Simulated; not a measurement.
# Optical spectrum of Te2Mo, level by level, part 2 of 2

Settings are changed, step by step, from a base run on Te2Mo.

DFT, PBE, plane-wave PAW, default files, scalar-relativistic, independent-particle optical response without local fields.

So far. Step 4 (Coarser mesh, 12×12×1): The static polarisability stays at 11.0 Å, the least direct gap stays at 1.08 eV, the onset stays at 1.08 eV and the strongest peak stays at 4.88 eV, in 38 % of the base run's time.

### 7. Line width, 0.3 eV

The broadening is typed; it stands in for lifetimes and for the finite mesh, and it sets peak heights.

Contents of input.yaml:

```yaml
crystal:
  lattice:
    - [3.5550930992, 0.0, 0.0]
    - [5.3326396489, 3.0788009368, 0.0]
    - [0.0, 0.0, 18.62]
  atoms:
    - { symbol: Te, position: [0.0, 0.0, 0.5971056178] }
    - { symbol: Te, position: [0.0, 0.0, 0.4028943822] }
    - { symbol: Mo, position: [0.0, 0.6666666667, 0.5] }
kpoints:
  mp_grid: { grid: [15, 15, 1] }
scf:
  occupations: { method: fixed }
hamiltonian:
  xc: pbe
  pseudopotentials: { kind: paw }
output:
  optics:
    e_range: [0, 20]
    de: 0.05
    sigma: 0.3
    nscf_kmesh: { grid: [27, 27, 1] }
    bands: { spectra_wanted_up_to: 20 }
```

On the command line:

```console
dft run input.yaml --threads 4 --pin off --max-ram 8192MiB --backend cpu --events-out ev --progress --plain --runs-dir out
```

Numbers of over 12 decimals in the logs are rounded to 6 here.

Log:

```text
[...]
Crystal: 3 atoms, lattice volume = 203.804 Å³
Basis set: ecut = 420 eV, 3957 PW (Γ)
Bands: 28, of which v1, the nominal top of the filled ones, is band 23 counted from 1 (22 counted from 0)
[...]
k-points: 27 of 225 (time reversal used)
[...]
SCF 1 converged in 10 iterations: F = -18916.729527 eV  dr2 = 6.12e-12
[...]
SCF converged after 10 iterations
Free energy (F): -18916.729527 eV
[...]
Fermi energy:    1.451622 eV
[...]
(head of the table of spectra)
# eps_inf(xx yy zz) = 8.469106 8.469106 4.475798
# eps_inf_bands = all
# eps_inf_summed_bands(xx yy zz) = 8.442997 8.442997 4.450040
# eps_inf_completed(xx yy zz) = 8.469106 8.469106 4.475798
# k_sum = mesh_cells
# eps2_relative_error = 0.0026
# eps_inf_relative_error = 0.0038
# f_sum_n_eff(xx yy zz) = 32.799780 32.799780 32.791395 of n_electrons = 46.000000
# f_sum_n_eff_momentum_only(xx yy zz) = 20.118657 20.118657 20.078573
# n_bands = 98
# n_bands_set_by = photon_energy
# valid_up_to_ev = 26.158032
# evaluated_top_ev = 92.200000
# all_electron_strengths = true
# band_completion = completed
# lanczos_steps = 6
# wanted_up_to_ev = 20.000000
# change_inside_cells = 0.0011 (estimated)
```

Wall time 76 s (4 threads of Arm Neoverse V2, shared host); peak memory 1.7 GiB; 5 min of CPU time.

Read-outs, printed or worked out from the files:

* static polarisability along x: 11.07 Å
* onset (0.5 % absorbance, or the direct gap if higher): 1.078 eV
* strongest absorbance peak: 3.007 eV
* peak absorbance: 20.76 %
* least direct gap on the mesh: 1.078 eV
* bands summed: 98
* spectra valid up to: 26.16 eV
* program's estimate of the k-sum error in Im epsilon: 0.26 %
* electrons in the f-sum: 32.80

The absorbance of the free sheet has structure finer than the step of the table below, so its rows give means over 1 eV, whole bins alone (the curve runs from 0 to 20 eV). Peaks (eV: height): base run 1.8: 16.1, 2.9: 22.0, 4.9: 22.9, 8.4: 20.9; line width, 0.3 eV 3.0: 20.8, 4.8: 20.3, 8.5: 19.0.

The runs together. Absorbance of the free sheet against photon energy; means over each step:

| photon energy (eV) | base run (%) | line width, 0.3 eV (%) |
| --- | --- | --- |
| 1 | 1.94 | 2.20 |
| 2 | 11.3 | 11.3 |
| 3 | 19.3 | 19.1 |
| 4 | 16.9 | 17.1 |
| 5 | 16.2 | 16.2 |
| 6 | 6.31 | 6.53 |
| 7 | 6.66 | 6.82 |
| 8 | 14.4 | 14.2 |
| 9 | 15.6 | 15.6 |
| 10 | 9.89 | 10.0 |
| 11 | 8.25 | 8.20 |
| 12 | 7.29 | 7.28 |
| 13 | 6.32 | 6.32 |
| 14 | 4.89 | 4.94 |
| 15 | 3.90 | 3.89 |
| 16 | 2.78 | 2.80 |
| 17 | 2.61 | 2.62 |
| 18 | 2.11 | 2.11 |
| 19 | 1.83 | 1.82 |

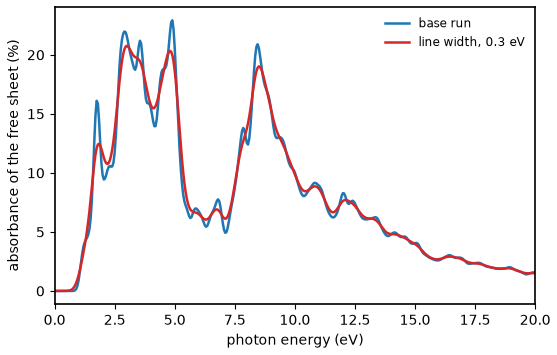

Absorbance of the free sheet against photon energy.

The static polarisability goes from 11.0 to 11.1 Å, the least direct gap stays at 1.08 eV, the onset stays at 1.08 eV and the strongest peak, at 4.88 eV before, now lies at 3.01 eV (another peak of like height takes the lead), at about the same cost.

### 8. Spin-orbit coupling

Spin-orbit coupling splits p, d and f bands, most on heavy atoms, and doubles the states to solve for.

This step: DFT, PBE, plane-wave PAW, default files, with spin-orbit coupling, independent-particle optical response without local fields.

input.yaml, as its differences from that of step 7:

```diff
@@ -15,3 +15,6 @@
   xc: pbe
-  pseudopotentials: { kind: paw }
+  pseudopotentials: { kind: paw_fr }
+magnetization:
+  noncollinear: true
+  spin_orbit: true
 output:
@@ -20,3 +23,3 @@
     de: 0.05
-    sigma: 0.3
+    sigma: 0.15
     nscf_kmesh: { grid: [27, 27, 1] }
```

Log:

```text
[...]
Crystal: 3 atoms, lattice volume = 203.804 Å³
Basis set: ecut = 420 eV, 3957 PW (Γ)
Bands: 56, of which v1, the nominal top of the filled ones, is band 46 counted from 1 (45 counted from 0)
[...]
k-points: 27 of 225 (time reversal used)
[...]
SCF 1 converged in 12 iterations: F = -18923.320891 eV  dr2 = 1.77e-13
[...]
SCF converged after 12 iterations
Magnetization: |M| = 0.0000 μB,  M = (+0.0000, +0.0000, +0.0000) μB
[...]
Free energy (F): -18923.320891 eV
[...]
Fermi energy:    1.578733 eV
[...]
(head of the table of spectra)
# eps_inf(xx yy zz) = 8.529910 8.529910 4.466055
# eps_inf_bands = all
# eps_inf_summed_bands(xx yy zz) = 8.502430 8.502430 4.439100
# eps_inf_completed(xx yy zz) = 8.529910 8.529910 4.466055
# k_sum = mesh_cells
# eps2_relative_error = 0.0036
# eps_inf_relative_error = 0.0037
# f_sum_n_eff(xx yy zz) = 32.279490 32.279490 32.283319 of n_electrons = 46.000000
# f_sum_n_eff_momentum_only(xx yy zz) = 19.999485 19.999485 19.979201
# n_bands = 191
# n_bands_set_by = photon_energy
# valid_up_to_ev = 26.131426
# evaluated_top_ev = 90.650000
# all_electron_strengths = true
# band_completion = completed
# lanczos_steps = 7
# wanted_up_to_ev = 20.000000
# change_inside_cells = 0.0011 (estimated)
```

Elapsed: 9.7 min, on 4 threads; peak memory 5.2 GiB; 36 min of CPU time.

Numbers from this step:

| Quantity | Value |
| --- | --- |
| static polarisability along x | 11.16 Å |
| onset (0.5 % absorbance, or the direct gap if higher) | 0.9441 eV |
| strongest absorbance peak | 4.693 eV |
| peak absorbance | 20.52 % |
| least direct gap on the mesh | 0.9441 eV |
| bands summed | 191 |
| spectra valid up to | 26.13 eV |
| program's estimate of the k-sum error in Im epsilon | 0.36 % |
| electrons in the f-sum | 32.28 |

The absorbance of the free sheet has structure finer than the step of the table below, so its rows give means over 1 eV, whole bins alone (the curve runs from 0 to 20 eV). Peaks (eV: height): base run 1.8: 16.1, 2.9: 22.0, 4.9: 22.9, 8.4: 20.9; spin-orbit coupling 1.8: 14.6, 3.5: 20.4, 4.7: 20.5, 8.4: 19.7.

The runs together. Absorbance of the free sheet against photon energy; means over each step:

| photon energy (eV) | base run (%) | spin-orbit coupling (%) |
| --- | --- | --- |
| 1 | 1.94 | 2.08 |
| 2 | 11.3 | 12.2 |
| 3 | 19.3 | 18.6 |
| 4 | 16.9 | 16.2 |
| 5 | 16.2 | 16.4 |
| 6 | 6.31 | 6.73 |
| 7 | 6.66 | 6.67 |
| 8 | 14.4 | 14.2 |
| 9 | 15.6 | 15.4 |
| 10 | 9.89 | 10.1 |
| 11 | 8.25 | 8.24 |
| 12 | 7.29 | 7.39 |
| 13 | 6.32 | 6.40 |
| 14 | 4.89 | 4.94 |
| 15 | 3.90 | 3.96 |
| 16 | 2.78 | 2.82 |
| 17 | 2.61 | 2.67 |
| 18 | 2.11 | 2.16 |
| 19 | 1.83 | 1.85 |

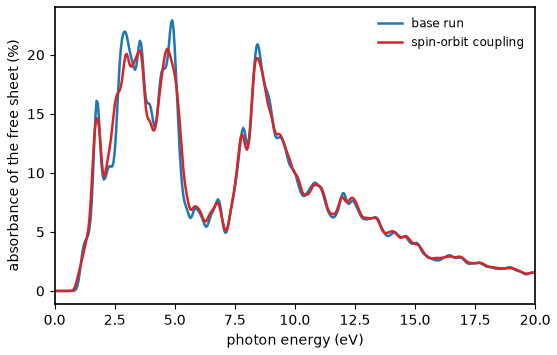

Absorbance of the free sheet against photon energy.

The static polarisability goes from 11.0 to 11.2 Å, the least direct gap goes from 1.08 to 0.944 eV, the onset goes from 1.08 to 0.944 eV and the strongest peak goes from 4.88 to 4.69 eV, at 7.0 times the base run's time.

### 9. Runs side by side

Missteps, static runs and runs along another axis are left out of this table.

Times are for 4 threads of Arm Neoverse V2, shared host. The series side by side:

| no. | run | strongest absorbance peak (eV) | onset (0.5 % absorbance, or the direct gap if higher) (eV) | static polarisability along x (Å) | time | memory (GiB) |
| --- | --- | --- | --- | --- | --- | --- |
| 1 | spectrum | 4.885 | 1.078 | 10.99 | 83 s | 1.7 |
| 2 | coarser mesh, 12×12×1 | 4.885 | 1.078 | 10.98 | 31 s | 1.2 |
| 3 | uniaxial strain, x -4.0 % | 3.403 | 1.219 | 10.61 | 3.3 min | 3.4 |
| 4 | line width, 0.3 eV | 3.007 | 1.078 | 11.07 | 76 s | 1.7 |
| 5 | spin-orbit coupling | 4.693 | 0.9441 | 11.16 | 9.7 min | 5.2 |

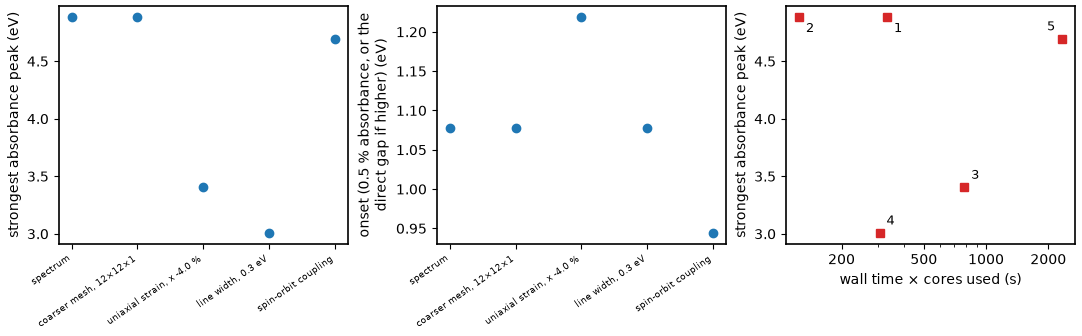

The series as plots; the last panel sets the first result against cost, with the runs numbered as in the table.

### 10. What came out

* static polarisability along x: 11.0 Å
* onset (0.5 % absorbance, or the direct gap if higher): 1.08 eV
* strongest absorbance peak: 4.88 eV
* peak absorbance: 23.0 %

**Reading.** The static polarisability, missteps apart, moves most in “uniaxial strain, x -4.0 %” (-3 %) and “spin-orbit coupling” (+2 %). It changes by under 1 % in “line width, 0.3 eV” and “coarser mesh, 12×12×1”. Lines 0.15 eV wide carry a tail of absorption under the direct gap, past the threshold already at 0.96 eV. Excitons and phonon-assisted transitions are missing, and so are local fields; PBE gaps are as a rule too small, which pulls the onset down and the polarisability up. In the base run ε includes the program's bounded estimate of what the bands above those summed add. Spin-orbit coupling is left out of the base run although heavy atoms are present. In the base run the cell is 18.6 Å high, and the in-plane polarisability is (ε − 1) times that height over 4π; a run in another cell uses its own height. Besides steps told in other documents, this task had 1 step that the program refused or didn't finish; those not told in a step above aren't shown.

[Logs are printed without paths, hosts, clocks, repeated set-up lines and the standing remarks that a program may print on its own settings, such as how far it seeks lower states.]

[Hosts, paths, dates, database ids (printed as entryN), source tags and the programs' standing remarks are cut or masked in the printed files.]
